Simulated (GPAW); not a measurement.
# Bands of LiCl along high-symmetry lines

LiCl in the cubic space group Fm3̄m; a = 5.130 Å. The bands below were calculated in GPAW with the LDA functional (a plane-wave cutoff of 600 eV). Dots are the computed points. Zero is the top of the valence band.

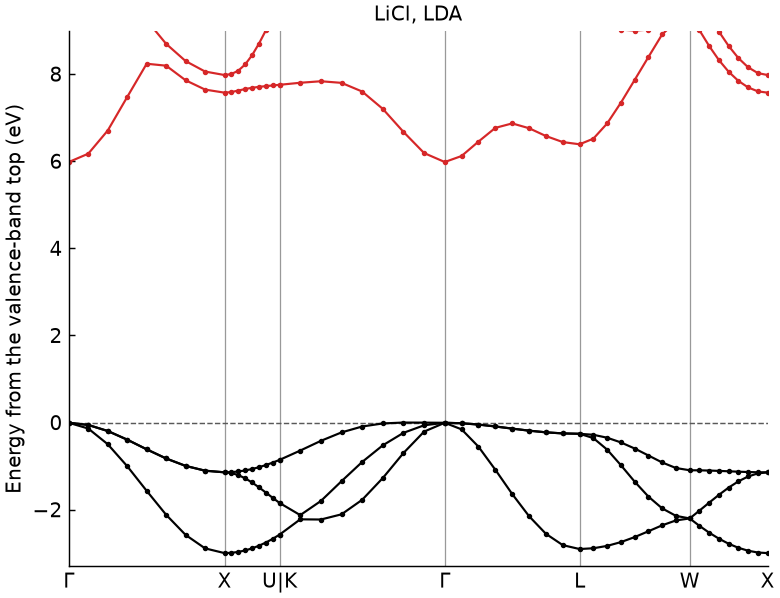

**Where on the path is the highest filled state?** Between Γ and K (about 25 % of the way from Γ).

**Where does the lowest empty state lie?** At Γ.

**Is the gap on this path direct, and how large is it?** It is indirect, but only by 5 meV: 5.98 eV.

Gaps from LDA tend to fall short of measured ones, often by a third or more.

Wall times in the study that this comes from, which may hold more runs than are used here (GPAW, LDA, LiCl, 2 atoms, cutoff 600 eV), all on 4 MPI ranks of Arm Neoverse V1, shared host:

| run | k-mesh | wall time |
| --- | --- | --- |
| SCF | 8×8×8 | 5.2 s |
| bands | – | 6.2 s |

Each time is that of one step. Some steps read the files of earlier runs, which need not all be listed here.
